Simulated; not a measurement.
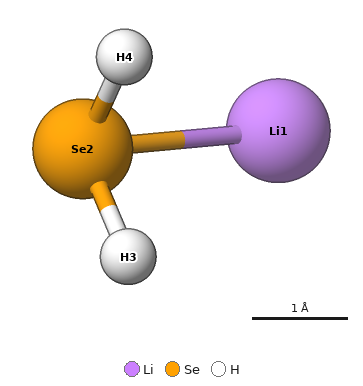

Figure 1. The input geometry (ball-and-stick view, seen at a tilt; atoms are numbered from 1 in the order of the input). Sticks mark near contacts.

## Single-point calculation, with input and output: LiH2Se (charge +1)

System: LiH2Se, charge +1.
Method: RKS r2SCAN-D4/def2-TZVPPD.

The geometry is a complex of two molecules. The geometry comes from this level: PBE0-D4/def2-TZVP.

Input:
```yaml
crystal:
  periodic: [false, false, false]
  atoms:
    - {symbol: Li, position_ang: [0.222015, -0.091637, -2.031228]}
    - {symbol: Se, position_ang: [-0.666803, 0.000690, 0.340508]}
    - {symbol: H, position_ang: [0.247024, -1.009515, 0.895717]}
    - {symbol: H, position_ang: [0.197764, 1.100562, 0.795104]}
basis:
  gaussian: {orbitals: "def2-TZVPPD.json"}
total_charge: 1
hamiltonian: {xc: r2scan, dispersion: d4}
```

Machine: 2 threads of Arm Neoverse V2, 23 GiB of memory available, shared host.

Launch command:
```bash
dft run in.yaml --threads 2 --pin off --events-out ev --progress --plain --max-ram 5222MiB
```

The program's output:
```
Functional definition: r2SCAN
  name "r2SCAN"
  cite "Furness, Kaplan, Ning, Perdew & Sun, J. Phys. Chem. Lett. 11, 8208 (2020) doi:10.1021/acs.jpclett.0c02405"
  cite "Furness, Kaplan, Ning, Perdew & Sun, J. Phys. Chem. Lett. 11, 9248 (2020) doi:10.1021/acs.jpclett.0c03077"
  parent r2scan
  parameter k0 = 0.174
  parameter k1 = 0.065
  parameter a1 = 4.9479
  exchange = r2scan_x(k0 = k0, k1 = k1, a1 = a1)
  correlation = r2scan_c
697 factors; their error is unknown
mean field evaluation 1: about -65578.3924 eV, gradient 2.9e1 eV
mean field evaluation 2: about -65578.7725 eV, gradient 3.6e1 eV
mean field evaluation 4: about -65580.9149 eV, gradient 8.5e-1 eV
mean field evaluation 8: about -65580.9039 eV, gradient 1.1e-2 eV
mean field -65580.90386274 eV, -2410.0537646225 hartree, gradient 4.4e-5 eV, S^2 0.000000; 0 other end points of the search recorded, 0 dependent functions left out
reference -65580.90387421 eV, -2410.0537650440 hartree; 19, 19 occupied and 94, 94 virtual orbitals, 697 factors
Total energy: -65580.91061261 eV, -2410.0540126757 hartree
```

Results in brief:

| quantity | value |
| --- | --- |
| outcome | converged |
| total energy | −65580.9106 eV |
| mean-field energy | −65580.9039 eV |
| dispersion energy | −0.0067 eV |
| SCF solution under orbital rotations | stable |
| wall time | 1.7 s (CPU time 3.1 s) |
| peak memory | 0.13 GiB |
